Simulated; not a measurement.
# Be3ZnO: from a guess to a relaxed structure, part 2 of 3

Aim: relax a trial structure of Be3ZnO and see where it ends.

DFT PBE, scalar-relativistic, plane waves, PAW.

**4. A loose first relaxation**

The input, input.yaml:

```yaml
crystal:
  lattice:
    - [3.51289898, 0.0, 0.0]
    - [0.0, 3.51289898, 0.0]
    - [0.0, 0.0, 3.51289898]
  atoms:
    - { symbol: Be, position: [0.0, 0.5, 0.5] }
    - { symbol: Be, position: [0.5, 0.5, 0.0] }
    - { symbol: Be, position: [0.5, 0.0, 0.5] }
    - { symbol: Zn, position: [0.0, 0.0, 0.0] }
    - { symbol: O, position: [0.5, 0.5, 0.5] }
basis:
  ecutwfc: 420
kpoints:
  mp_grid: { grid: [6, 6, 6] }
hamiltonian:
  xc: pbe
scf:
  occupations: { method: gaussian, width: 0.1 }
  lower_state_search: "off"
output:
  forces: true
  stress: true
  eigenvalues: true
relax:
  adjacent_minimum: "off"
  f_tol: 0.04
  max_steps: 70
  cell: { stress_tol: 0.4 }
```

The run is started by

```console
> dft run input.yaml --threads 1 --pin off --max-ram 2560MiB --backend cpu --events-out ev --progress --plain --runs-dir out
```

Log:

```text
Warning: RAYON_NUM_THREADS=1 ignored (pool sized by the plan → 1); use --threads N
Engine: dft, x86_64-unknown-linux-gnu
Pseudopotentials: kind: paw
Pseudopotential: Be, paw, valence charge 2, recommended cutoff 420 eV (normal), Be.paw
Pseudopotential: Zn, paw, valence charge 12, recommended cutoff 420 eV (normal), Zn.paw
Pseudopotential: O, paw, valence charge 6, recommended cutoff 420 eV (normal), O.paw
Functional definition: PBE
  parameter kappa = 0.804
  parameter beta = 0.06672455060314922
  exchange = pbe_x(kappa = kappa, mu = beta*pi^2/3)
  correlation = pbe_c(beta = beta)
Crystal: 5 atoms, lattice volume = 43.351 Å³
Basis set: ecut = 420 eV, 847 PW (Γ), exchange–correlation on 48×48×48 points (8 copies of the dense FFT grid, shifted against one another)
Bands: 17, of which v1, the nominal top of the filled ones, is band 12 counted from 1 (11 counted from 0)
Symmetry: 48 space group operations
Space group: Pm-3m (ITA 221), of the structure as read, at distance tolerance 3.5e-5 Å
k-points: 20 of 216
Non-local potential: Be, projectors of the file, l = 0: 2, l = 1: 2, l = 2: 1
Non-local potential: Zn, projectors of the file, l = 0: 2, l = 1: 2, l = 2: 3, l = 3: 1
Non-local potential: O, projectors of the file, l = 0: 2, l = 1: 2, l = 2: 1
PAW form: soft (Blöchl's): semilocal exchange-correlation on the pseudo side does not see the compensation charge
PAW one-centre angular grid: Be, 110 points (default); XC on 64 Gauss nodes
PAW one-centre angular grid: Zn, 590 points (default); XC on 64 Gauss nodes
PAW one-centre angular grid: O, 110 points (default); XC on 64 Gauss nodes
Initial density: superposition of atomic densities (neutral atoms: chi_scale 0, normalization atom), corrected by the library's trained network
Initial wavefunctions: pseudopotential atomic-orbital guess
Functional: x = pbe(κ = 0.804, μ = 0.2195149727645171), c = pbe(β = 0.06672455060314922)
SCF iter   1: F=—  HF=-4163.850839 eV  |F-HF|=—  |Δ(HF+E_count)|=         —  Δρ=2.96e-3  dr2=3.59e-3  ethr=1.77e-3  ⟨swp⟩=5.2  Hψ=1786  notcnv=0
preconditioner: auto → none  [insulator: Δε(μ)=0.485 eV  Ē_g=12.423 eV  σ=0.100 eV  W_gap=0.89  n_scr=6 (ndim 8)  ℏωp=27.6 eV  f_vac=0.000  D(μ)=0.46/eV (n_scr^D=0)  ε∞_Penn≈5.9]
SCF iter   2: F=—  HF=-4163.850424 eV  |F-HF|=—  |Δ(HF+E_count)|=   4.15e-4  Δρ=2.16e-3  dr2=8.49e-4  ethr=1.50e-5  ⟨swp⟩=2.2  Hψ=674  notcnv=0
SCF iter   3: F=—  HF=-4163.850380 eV  |F-HF|=—  |Δ(HF+E_count)|=   4.37e-5  Δρ=1.02e-3  dr2=3.97e-4  ethr=3.54e-6  ⟨swp⟩=2.1  Hψ=547  notcnv=0
SCF iter   4: F=—  HF=-4163.850264 eV  |F-HF|=—  |Δ(HF+E_count)|=   1.16e-4  Δρ=4.62e-4  dr2=5.24e-5  ethr=1.66e-6  ⟨swp⟩=2.4  Hψ=524  notcnv=0
SCF iter   5: F=—  HF=-4163.850391 eV  |F-HF|=—  |Δ(HF+E_count)|=   1.27e-4  Δρ=1.40e-4  dr2=5.54e-6  ethr=2.18e-7  ⟨swp⟩=2.1  Hψ=544  notcnv=0
SCF iter   6: F=-4163.850391 eV  HF=-4163.850391 eV  |F-HF|=2.73e-8  |Δ(HF+E_count)|=   3.83e-7  Δρ=1.30e-5  dr2=5.62e-8  ethr=4.17e-10  ⟨swp⟩=4.8  Hψ=1534  notcnv=0
SCF 1 converged in 6 iterations: F = -4163.850391 eV  dr2 = 5.62e-8
relax step   1: F+E_penalty+E_count = -4163.85039066 eV  Δ(F+E_penalty+E_count) = +0.000e0 eV  max|allowed force component| = 6.747e-29 eV/Å  Δτ_max = 0.0000 Å  P = +7.665 GPa  Ω = 43.351 Å³  (6 SCF iters, dr2 threshold 1.00e-7 eV, accepted)
Crystal: 5 atoms, lattice volume = 44.598 Å³
Basis set: ecut = 420 eV, 895 PW (Γ), exchange–correlation on 48×48×48 points (8 copies of the dense FFT grid, shifted against one another)
Initial density: handed on by an earlier stage of this run
Initial wavefunctions: those handed on with the density
iter 1 solved again at ethr=8.06e-6 eV; its pass at ethr=3.10e-3 eV (dr2=1.93e-3 eV) is discarded
SCF iter   1: F=—  HF=-4163.890794 eV  |F-HF|=—  |Δ(HF+E_count)|=         —  Δρ=2.69e-3  dr2=1.93e-3  ethr=8.06e-6  ⟨swp⟩=1.6  Hψ=2179  notcnv=0
preconditioner: auto → none  [insulator: Δε(μ)=0.455 eV  Ē_g=12.266 eV  σ=0.100 eV  W_gap=0.88  n_scr=6 (ndim 8)  ℏωp=27.2 eV  f_vac=0.000  D(μ)=0.46/eV (n_scr^D=0)  ε∞_Penn≈5.9]
SCF iter   2: F=—  HF=-4163.890538 eV  |F-HF|=—  |Δ(HF+E_count)|=   2.56e-4  Δρ=1.47e-3  dr2=8.10e-4  ethr=8.04e-6  ⟨swp⟩=2.0  Hψ=536  notcnv=0
SCF iter   3: F=—  HF=-4163.890193 eV  |F-HF|=—  |Δ(HF+E_count)|=   3.45e-4  Δρ=6.20e-4  dr2=9.46e-5  ethr=3.37e-6  ⟨swp⟩=2.0  Hψ=517  notcnv=0
SCF iter   4: F=—  HF=-4163.890413 eV  |F-HF|=—  |Δ(HF+E_count)|=   2.20e-4  Δρ=8.90e-5  dr2=1.96e-6  ethr=3.94e-7  ⟨swp⟩=2.0  Hψ=573  notcnv=0
SCF iter   5: F=-4163.890412 eV  HF=-4163.890413 eV  |F-HF|=3.23e-7  |Δ(HF+E_count)|=   6.84e-7  Δρ=3.51e-5  dr2=4.13e-7  ethr=2.08e-9  ⟨swp⟩=5.8  Hψ=1694  notcnv=0
SCF 2 converged in 5 iterations: F = -4163.890412 eV  dr2 = 4.13e-7
relax step   2: F+E_penalty+E_count = -4163.89041233 eV  Δ(F+E_penalty+E_count) = -4.002e-2 eV  max|allowed force component| = 2.046e-29 eV/Å  Δτ_max = 0.0000 Å  P = +3.365 GPa  Ω = 44.598 Å³  energy of the carried Pulay correction = -2.554e-3 eV  (5 SCF iters, dr2 threshold 5.00e-7 eV, accepted)
Crystal: 5 atoms, lattice volume = 45.626 Å³
iter 1 solved again at ethr=4.60e-6 eV; its pass at ethr=3.10e-3 eV (dr2=1.11e-3 eV) is discarded
SCF iter   1: F=—  HF=-4163.899623 eV  |F-HF|=—  |Δ(HF+E_count)|=         —  Δρ=2.03e-3  dr2=1.09e-3  ethr=4.60e-6  ⟨swp⟩=1.3  Hψ=2136  notcnv=0
preconditioner: auto → none  [insulator: Δε(μ)=0.425 eV  Ē_g=12.091 eV  σ=0.100 eV  W_gap=0.84  n_scr=6 (ndim 8)  ℏωp=26.9 eV  f_vac=0.000  D(μ)=0.44/eV (n_scr^D=0)  ε∞_Penn≈6.0]
SCF iter   2: F=—  HF=-4163.899309 eV  |F-HF|=—  |Δ(HF+E_count)|=   3.15e-4  Δρ=3.92e-4  dr2=3.86e-5  ethr=4.53e-6  ⟨swp⟩=2.7  Hψ=595  notcnv=0
SCF iter   3: F=—  HF=-4163.899647 eV  |F-HF|=—  |Δ(HF+E_count)|=   3.38e-4  Δρ=2.92e-4  dr2=2.16e-5  ethr=1.61e-7  ⟨swp⟩=2.0  Hψ=571  notcnv=0
iter 4 did not close the SCF: its close was put off for the readings that it lacked (scf_convergence_deferred on its scf_iter line)
SCF iter   4: F=-4163.899639 eV  HF=-4163.899639 eV  |F-HF|=1.11e-8  |Δ(HF+E_count)|=   7.96e-6  Δρ=2.99e-5  dr2=2.06e-7  ethr=8.99e-8  ⟨swp⟩=3.0  Hψ=623  notcnv=0
iter 5 did not close the SCF: its close was put off for the readings that it lacked (scf_convergence_deferred on its scf_iter line)
SCF iter   5: F=-4163.899639 eV  HF=-4163.899639 eV  |F-HF|=5.23e-9  |Δ(HF+E_count)|=   3.15e-8  Δρ=9.04e-6  dr2=1.25e-8  ethr=8.58e-10  ⟨swp⟩=2.0  Hψ=574  notcnv=0
SCF iter   6: F=-4163.899639 eV  HF=-4163.899639 eV  |F-HF|=2.82e-11  |Δ(HF+E_count)|=   6.04e-9  Δρ=6.68e-7  dr2=1.15e-10  ethr=5.20e-11  ⟨swp⟩=1.1  Hψ=1013  notcnv=0
SCF 3 converged in 6 iterations: F = -4163.899639 eV  dr2 = 1.15e-10
relax step   3: F+E_penalty+E_count = -4163.89963860 eV  Δ(F+E_penalty+E_count) = -9.226e-3 eV  max|allowed force component| = 7.090e-30 eV/Å  Δτ_max = 0.0000 Å  P = +0.208 GPa  Ω = 45.626 Å³  energy of the carried Pulay correction = -4.603e-3 eV  (6 SCF iters, dr2 threshold 5.00e-7 eV, accepted)
Initial wavefunctions: pseudopotential atomic-orbital guess (no wavefunctions were taken with the density)
iter 1 solved again at ethr=8.56e-8 eV; its pass at ethr=3.10e-3 eV (dr2=2.05e-5 eV) is discarded
SCF iter   1: F=—  HF=-4163.905018 eV  |F-HF|=—  |Δ(HF+E_count)|=         —  Δρ=5.71e-4  dr2=1.12e-5  ethr=8.56e-8  ⟨swp⟩=3.1  Hψ=2629  notcnv=0
preconditioner: auto → none  [insulator: Δε(μ)=0.427 eV  Ē_g=12.073 eV  σ=0.100 eV  W_gap=0.84  n_scr=6 (ndim 8)  ℏωp=26.9 eV  f_vac=0.000  D(μ)=0.44/eV (n_scr^D=0)  ε∞_Penn≈6.0]
SCF iter   2: F=—  HF=-4163.905565 eV  |F-HF|=—  |Δ(HF+E_count)|=   5.47e-4  Δρ=2.76e-4  dr2=2.41e-6  ethr=4.66e-8  ⟨swp⟩=2.0  Hψ=558  notcnv=0
SCF iter   3: F=—  HF=-4163.905621 eV  |F-HF|=—  |Δ(HF+E_count)|=   5.55e-5  Δρ=6.87e-5  dr2=1.78e-7  ethr=1.00e-8  ⟨swp⟩=2.4  Hψ=589  notcnv=0
SCF iter   4: F=—  HF=-4163.905624 eV  |F-HF|=—  |Δ(HF+E_count)|=   3.34e-6  Δρ=1.23e-5  dr2=2.75e-8  ethr=7.42e-10  ⟨swp⟩=2.0  Hψ=574  notcnv=0
iter 5 did not close the SCF: its close was put off for the readings that it lacked (scf_convergence_deferred on its scf_iter line)
SCF iter   5: F=-4163.905624 eV  HF=-4163.905624 eV  |F-HF|=3.80e-9  |Δ(HF+E_count)|=   2.48e-8  Δρ=3.09e-6  dr2=1.30e-9  ethr=1.15e-10  ⟨swp⟩=2.4  Hψ=564  notcnv=0
SCF iter   6: F=-4163.905624 eV  HF=-4163.905624 eV  |F-HF|=2.46e-11  |Δ(HF+E_count)|=   4.09e-9  Δρ=4.34e-7  dr2=4.52e-11  ethr=5.40e-12  ⟨swp⟩=1.9  Hψ=1075  notcnv=0
SCF 4 converged in 6 iterations: F = -4163.905624 eV  dr2 = 4.52e-11
relax step   4: F+E_penalty+E_count = -4163.90562394 eV  Δ(F+E_penalty+E_count) = -5.985e-3 eV  max|allowed force component| = 4.529e-30 eV/Å  Δτ_max = 0.0000 Å  P = +0.410 GPa  Ω = 45.626 Å³  stress off target by 4.10e-1 GPa  SCF on the basis re-selected at this cell (its energy is not comparable with the rows above)  (6 SCF iters)
basis re-selected at this cell: Δ(F+E_penalty+E_count) = -5.985e-3 eV, ΔP = +0.203 GPa vs the last step (what re-selecting the basis moved, of the pressure what is left beyond the Pulay correction that the steps carried, after the strain that the cell walked since its last selection, with what the two solves' SCF thresholds leave and, on support functions, any second-order correction that the steps lacked; it is no measure of the basis error at this ecutwfc). This SCF's stress stands 4.10e-1 GPa from its target on what of the cell is left free (relax.cell.stress_tol is 4.00e-1 GPa) and its largest allowed force component is 4.53e-30 eV/Å (relax.f_tol is 4.00e-2 eV/Å): not within both, so this SCF does not close the relaxation
Crystal: 5 atoms, lattice volume = 45.762 Å³
iter 1 solved again at ethr=5.53e-8 eV; its pass at ethr=3.10e-3 eV (dr2=1.33e-5 eV) is discarded
SCF iter   1: F=—  HF=-4163.905163 eV  |F-HF|=—  |Δ(HF+E_count)|=         —  Δρ=2.52e-4  dr2=1.67e-5  ethr=5.53e-8  ⟨swp⟩=2.0  Hψ=1991  notcnv=0
preconditioner: auto → none  [insulator: Δε(μ)=0.423 eV  Ē_g=12.053 eV  σ=0.100 eV  W_gap=0.83  n_scr=6 (ndim 8)  ℏωp=26.9 eV  f_vac=0.000  D(μ)=0.44/eV (n_scr^D=0)  ε∞_Penn≈6.0]
SCF iter   2: F=—  HF=-4163.905539 eV  |F-HF|=—  |Δ(HF+E_count)|=   3.75e-4  Δρ=5.53e-5  dr2=7.57e-7  ethr=5.53e-8  ⟨swp⟩=2.0  Hψ=557  notcnv=0
iter 3 did not close the SCF: its close was put off for the readings that it lacked (scf_convergence_deferred on its scf_iter line)
SCF iter   3: F=-4163.905538 eV  HF=-4163.905538 eV  |F-HF|=2.67e-7  |Δ(HF+E_count)|=   7.53e-7  Δρ=3.73e-5  dr2=3.59e-7  ethr=3.16e-9  ⟨swp⟩=2.2  Hψ=566  notcnv=0
iter 4 did not close the SCF: its close was put off for the readings that it lacked (scf_convergence_deferred on its scf_iter line)
SCF iter   4: F=-4163.905538 eV  HF=-4163.905538 eV  |F-HF|=2.96e-10  |Δ(HF+E_count)|=   1.36e-7  Δρ=4.47e-6  dr2=3.51e-9  ethr=1.49e-9  ⟨swp⟩=3.0  Hψ=625  notcnv=0
iter 5 did not close the SCF: its close was put off for the readings that it lacked (scf_convergence_deferred on its scf_iter line)
SCF iter   5: F=-4163.905538 eV  HF=-4163.905538 eV  |F-HF|=3.13e-10  |Δ(HF+E_count)|=  4.79e-10  Δρ=1.10e-6  dr2=4.46e-10  ethr=1.46e-11  ⟨swp⟩=2.1  Hψ=560  notcnv=0
SCF iter   6: F=-4163.905538 eV  HF=-4163.905538 eV  |F-HF|=1.73e-11  |Δ(HF+E_count)|=  6.00e-11  Δρ=3.94e-7  dr2=2.84e-11  ethr=1.86e-12  ⟨swp⟩=1.0  Hψ=975  notcnv=0
SCF 5 converged in 6 iterations: F = -4163.905538 eV  dr2 = 2.84e-11
relax step   5: F+E_penalty+E_count = -4163.90553783 eV  Δ(F+E_penalty+E_count) = +8.610e-5 eV  max|allowed force component| = 3.340e-30 eV/Å  Δτ_max = 0.0000 Å  P = +0.024 GPa  Ω = 45.762 Å³  energy of the carried Pulay correction = -2.711e-4 eV  (6 SCF iters, dr2 threshold 4.21e-7 eV, accepted)
iter 1 solved again at ethr=2.38e-8 eV; its pass at ethr=3.10e-3 eV (dr2=5.71e-6 eV) is discarded
SCF iter   1: F=—  HF=-4163.905677 eV  |F-HF|=—  |Δ(HF+E_count)|=         —  Δρ=4.27e-5  dr2=2.50e-7  ethr=2.38e-8  ⟨swp⟩=3.0  Hψ=2697  notcnv=0
preconditioner: auto → none  [insulator: Δε(μ)=0.423 eV  Ē_g=12.051 eV  σ=0.100 eV  W_gap=0.83  n_scr=6 (ndim 8)  ℏωp=26.9 eV  f_vac=0.000  D(μ)=0.44/eV (n_scr^D=0)  ε∞_Penn≈6.0]
SCF iter   2: F=—  HF=-4163.906056 eV  |F-HF|=—  |Δ(HF+E_count)|=   3.79e-4  Δρ=2.11e-5  dr2=9.48e-8  ethr=1.04e-9  ⟨swp⟩=2.0  Hψ=575  notcnv=0
SCF iter   3: F=—  HF=-4163.906056 eV  |F-HF|=—  |Δ(HF+E_count)|=   7.06e-9  Δρ=1.12e-5  dr2=1.71e-8  ethr=3.95e-10  ⟨swp⟩=1.8  Hψ=473  notcnv=0
iter 4 did not close the SCF: its close was put off for the readings that it lacked (scf_convergence_deferred on its scf_iter line)
SCF iter   4: F=-4163.906056 eV  HF=-4163.906056 eV  |F-HF|=1.23e-9  |Δ(HF+E_count)|=   1.19e-8  Δρ=2.28e-6  dr2=1.57e-9  ethr=7.11e-11  ⟨swp⟩=2.1  Hψ=564  notcnv=0
iter 5 did not close the SCF: its close was put off for the readings that it lacked (scf_convergence_deferred on its scf_iter line)
SCF iter   5: F=-4163.906056 eV  HF=-4163.906056 eV  |F-HF|=2.59e-10  |Δ(HF+E_count)|=  2.22e-10  Δρ=1.09e-6  dr2=3.50e-10  ethr=6.53e-12  ⟨swp⟩=2.5  Hψ=573  notcnv=0
SCF iter   6: F=-4163.906056 eV  HF=-4163.906056 eV  |F-HF|=5.46e-12  |Δ(HF+E_count)|=  3.18e-11  Δρ=4.25e-7  dr2=4.78e-11  ethr=1.46e-12  ⟨swp⟩=1.6  Hψ=1035  notcnv=0
SCF 6 converged in 6 iterations: F = -4163.906056 eV  dr2 = 4.78e-11
relax step   6: F+E_penalty+E_count = -4163.90605561 eV  Δ(F+E_penalty+E_count) = -5.178e-4 eV  max|allowed force component| = 4.043e-30 eV/Å  Δτ_max = 0.0000 Å  P = +0.028 GPa  Ω = 45.762 Å³  stress off target by 2.84e-2 GPa  SCF on the basis re-selected at this cell (its energy is not comparable with the rows above)  (6 SCF iters)
basis re-selected at this cell: Δ(F+E_penalty+E_count) = -5.178e-4 eV, ΔP = +0.005 GPa vs the last step (what re-selecting the basis moved, of the pressure what is left beyond the Pulay correction that the steps carried, after the strain that the cell walked since its last selection, with what the two solves' SCF thresholds leave and, on support functions, any second-order correction that the steps lacked; it is no measure of the basis error at this ecutwfc). This SCF's stress stands 2.84e-2 GPa from its target on what of the cell is left free (relax.cell.stress_tol is 4.00e-1 GPa) and its largest allowed force component is 4.04e-30 eV/Å (relax.f_tol is 4.00e-2 eV/Å): within both
SCF converged after 6 iterations
Free energy (F): -4163.906056 eV
Harris-Foulkes:  -4163.906056 eV  (|F-HF|=5.46e-12)
Internal energy: -4163.903873 eV  (E = F + TS)
E sigma→0 (E₀):  -4163.904964 eV
Entropy (-TS):   -0.002183 eV (-0.437 meV/atom)
Fermi energy:    10.472697 eV
--- Per-component energies (eV) ---
  E_band       = 48.086113
  E_kinetic    = 368.994571
  E_local      = -2108.029966  (includes V_loc(G=0)·N_el)
  E_nonlocal   = 665.036701
  E_hartree    = 877.680720
  E_xc         = -271.561828
  E_vxc        = -210.400808  (∫ρ·V_xc dr)
  E_paw        = -2156.148936  (= ΣΔE_a)
  E_vpaw       = -422.877890  (= ΣTr[D̂ρ^β])
  E_aug_tail   = 0.002164  (compensation charges beyond the density's cutoff)
  E_ewald      = -1539.877298
  E_smearing   = -0.002183  (= −TS)
  E_closure    = -0.000000  (closes the sum)
  Σ components = -4163.906056   (vs F -4163.906056, Δ=0.00e0)
--- Forces (eV/Å), atoms counted from 1 ---
  atom   1  Be     0.00000000     0.00000000     0.00000000
  atom   2  Be     0.00000000     0.00000000     0.00000000
  atom   3  Be     0.00000000     0.00000000    -0.00000000
  atom   4  Zn    -0.00000000    -0.00000000    -0.00000000
  atom   5  O      0.00000000     0.00000000     0.00000000
  max |Σ_I F_I| component: 6.08e-30 eV/Å
--- Stress (GPa, compression-positive) ---
        0.028403      -0.000000      -0.000000
       -0.000000       0.028403       0.000000
       -0.000000       0.000000       0.028403
  P = ⅓ Tr σ = 0.0284 GPa (0.284 kbar)
--- Band table (eV; the first three rows and the last of 20) ---
  k-point 0: bands = ["-12.0035", "1.3368", "1.3368", "1.3368", "1.6822", "2.1613", "2.1613", "2.4070", "2.4070", "2.4070", "11.4852", "11.4852", "11.4852", "12.4042", "12.4042", "16.2894", "16.2894"]
  k-point 1: bands = ["-11.9953", "0.4022", "1.3400", "1.3400", "2.1617", "2.2316", "2.4099", "2.4762", "2.4762", "2.8838", "9.7657", "11.3981", "11.3981", "12.4937", "14.0556", "15.6425", "15.6425"]
  k-point 2: bands = ["-11.9789", "-0.3139", "1.3405", "1.3405", "2.1625", "2.4156", "2.4355", "2.6340", "2.6340", "4.3356", "7.7788", "11.0762", "11.0762", "12.7203", "15.0304", "15.0304", "15.2022"]
  k-point 19: bands = ["-11.9855", "1.0511", "1.0511", "1.0511", "2.5461", "2.5461", "2.9743", "2.9743", "2.9743", "5.7335", "5.7335", "5.7335", "8.0636", "14.5343", "14.5343", "14.5343", "15.8176"]
--- Relaxed structure (4 steps of the walk, 4 accepted, 2 SCFs on fresh bases) ---
  F+E_penalty+E_count = -4163.90605561 eV   max|allowed force component| = 4.043e-30 eV/Å   (the final SCF, on the basis selected at the relaxed cell)
  cell:  # Å, volume = 45.7625 Å³
    - [3.5768700532812865, 3.2098832406453932e-34, -3.209883240645393e-35]
    - [3.8518598887744713e-34, 3.5768700532812865, 1.2839532962581572e-34]
    - [9.629649721936178e-35, 1.9259299443872356e-34, 3.5768700532812865]
  atoms:
    - { symbol: Be, position: [-1.7543845858157222e-34, 0.5, 0.5] }
    - { symbol: Be, position: [0.5, 0.5, 2.5584775209809217e-35] }
    - { symbol: Be, position: [0.5, -6.944438985519833e-35, 0.5] }
    - { symbol: Zn, position: [3.910815639215129e-34, 2.192980732270352e-35, 8.040929351656113e-35] }
    - { symbol: O, position: [0.5, 0.5, 0.5] }
```

Run time: 8 s. Hardware: 1 thread of Intel Xeon at 2.70GHz, shared host; peak memory 0.34 GiB.

The steps of the relaxation:

| step | energy from step 1 (eV/cell) | largest force component (eV/Å) | pressure (GPa) | volume (Å³) |
| --- | --- | --- | --- | --- |
| 1 | 0.0000 | 0.0000 | 7.66 | 43.35 |
| 2 | -0.0400 | 0.0000 | 3.37 | 44.60 |
| 3 | -0.0492 | 0.0000 | 0.21 | 45.63 |
| 4 | -0.0552 | 0.0000 | 0.41 | 45.63 |
| 5 | -0.0551 | 0.0000 | 0.02 | 45.76 |
| 6 | -0.0557 | 0.0000 | 0.03 | 45.76 |

Step 1 is the start. Steps 4, 6 each repeat the geometry before them on a plane-wave basis chosen anew, so the energy can jump there without any move.

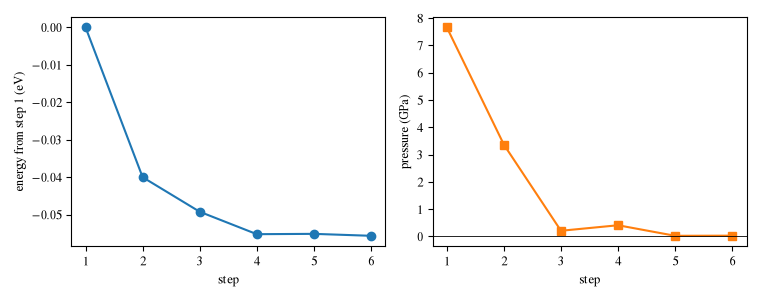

Energy and pressure along the relaxation.

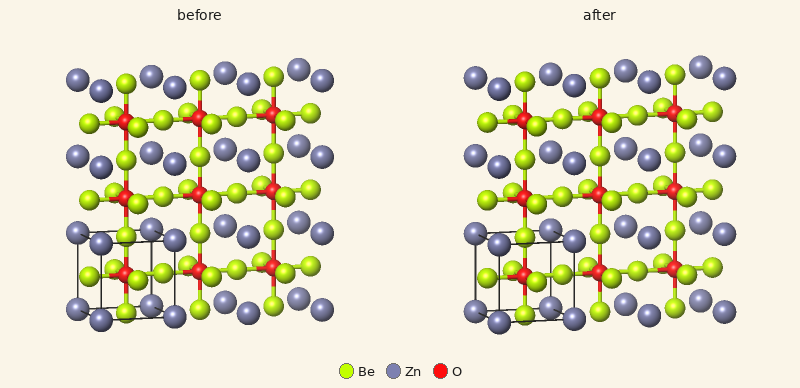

Before and after, at one scale. The change is too small to see at this scale.

|  | before | after | change |
| --- | --- | --- | --- |
| a (Å) | 3.513 | 3.577 | +1.8 % |
| b (Å) | 3.513 | 3.577 | +1.8 % |
| c (Å) | 3.513 | 3.577 | +1.8 % |
| volume (Å³/atom) | 8.67 | 9.15 | +5.6 % |
| shortest distance (Å) | 1.756 | 1.788 | +1.8 % |
| space group (0.01 Å) | Pm-3m | Pm-3m | same |

Forces and stress were held to the start's 48 operations: a distortion of lower symmetry was not tested.

**5. Spin check on a coarse mesh**

The input, input.yaml:

```yaml
crystal:
  lattice:
    - [3.5768700533, 0.0, 0.0]
    - [0.0, 3.5768700533, 0.0]
    - [0.0, 0.0, 3.5768700533]
  atoms:
    - { symbol: Be, position: [0.0, 0.5, 0.5] }
    - { symbol: Be, position: [0.5, 0.5, 0.0] }
    - { symbol: Be, position: [0.5, 0.0, 0.5] }
    - { symbol: Zn, position: [0.0, 0.0, 0.0] }
    - { symbol: O, position: [0.5, 0.5, 0.5], spin: 1.0 }
basis:
  ecutwfc: 420
kpoints:
  mp_grid: { grid: [6, 6, 6] }
hamiltonian:
  xc: pbe
scf:
  occupations: { method: gaussian, width: 0.1 }
  lower_state_search: "off"
output:
  forces: true
  stress: true
  eigenvalues: true
  populations: true
magnetization:
  spin_polarized: true
```

The run is started by

```console
> dft run input.yaml --threads 1 --pin off --max-ram 2560MiB --backend cpu --events-out ev --progress --plain --runs-dir out
```

Log, cut to the lines that bear on the results:

```text
[...]
SCF converged after 15 iterations
Magnetization: 0.0000 μB (12.0000 up, 12.0000 down)
Absolute magnetization: 0.0000 μB (∫|ρ↑−ρ↓|, with the PAW one-centre terms)
Spin contamination: 0.0000 ħ² per cell (⟨S²⟩ above its minimum at these occupations)
[...]
  k-point 0 ↑: bands = ["-12.0035", "1.3368", "1.3368", "1.3368", "1.6822", "2.1613", "2.1613", "2.4070", "2.4070", "2.4070", "11.4852", "11.4852", "11.4852", "12.4042", "12.4042", "16.2894", "16.2894", "16.2894"]
[...]
--- Löwdin populations: 5 sites ---
  site symbol       q [e]    m [muB]
     0     Be      0.9416     0.0000
     1     Be      0.9416     0.0000
     2     Be      0.9416     0.0000
     3     Zn     11.4283     0.0000
     4      O      7.3349    -0.0000
  spilling = 0.100504 (of n_electrons = 24.000000)
```

Wall time 4 s (1 thread of Intel Xeon at 2.70GHz, shared host); peak memory 0.34 GiB.

By site:

```
atom  Löwdin electrons
 Be1              0.94
 Be2              0.94
 Be3              0.94
 Zn4             11.43
  O5              7.33
```

The Löwdin counts miss 2.41 of the 24 electrons, which the atomic orbitals do not span, so they are no charges.

The same cell is solved with trial moments on O. The largest site moment that stays is 0.00 μB and the cell's total 0.00 μB. The workflow keeps spin only above 0.25 μB on a site, so the next run goes without spin.

[end of part 2 of 3]
